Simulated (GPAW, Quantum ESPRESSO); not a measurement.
# The B K absorption edge of Be₂B beside the emission into the same level

Be₂B (space group Fm3̄m, No. 225), a = 4.670 Å. The absorbing B atom has eight Be at 2.02 Å as nearest neighbours. The B K edge was computed with LDA in GPAW, from dipole transitions into the empty bands. The core level stays filled, so the final states are those of the ground state. The lines are broadened by a Gaussian of 0.9 eV full width that widens to 3.5 eV at 25 eV.

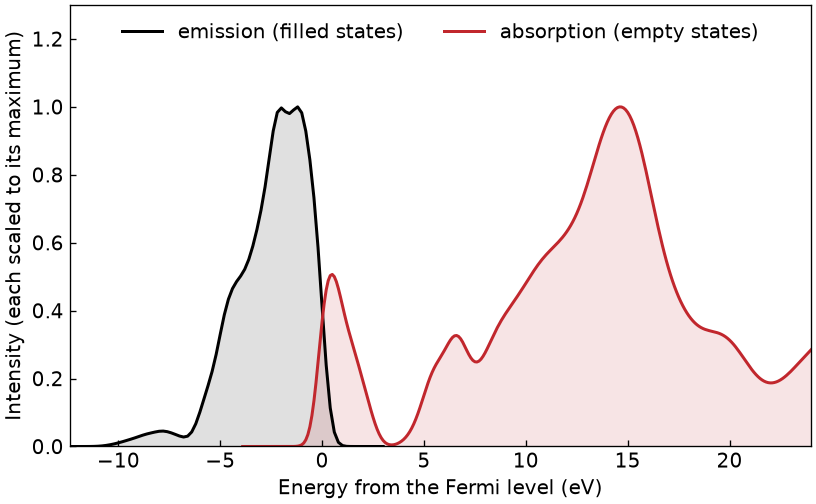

The emission is strongest 1.2 eV below the Fermi level, the absorption 14.6 eV above it. There is no gap on the mesh used, so the filled and empty parts meet. Both parts show the p character at the B atom: emission that of the filled bands, absorption that of the empty ones. Such bands belong to the neighbours as well. At the upper end the intensity may be too low, as the partial waves used there are incomplete. The missing core hole would change the absorption, in the first few eV most of all.

What the underlying runs cost (LDA, Be2B, 3 atoms), all on 4 MPI ranks of Arm Neoverse V1, shared host:

| program | run | k-mesh | cutoff | spectrum's k-mesh | empty bands | wall time |
| --- | --- | --- | --- | --- | --- | --- |
| Quantum ESPRESSO's pw.x | SCF | 10×10×10 | 57 Ry | – | – | 3.3 s |
| GPAW | core-level spectrum | 12×12×12 | 500 eV | 11×11×11 | 19 | – |

[This study's Quantum ESPRESSO runs used version 7.5.]
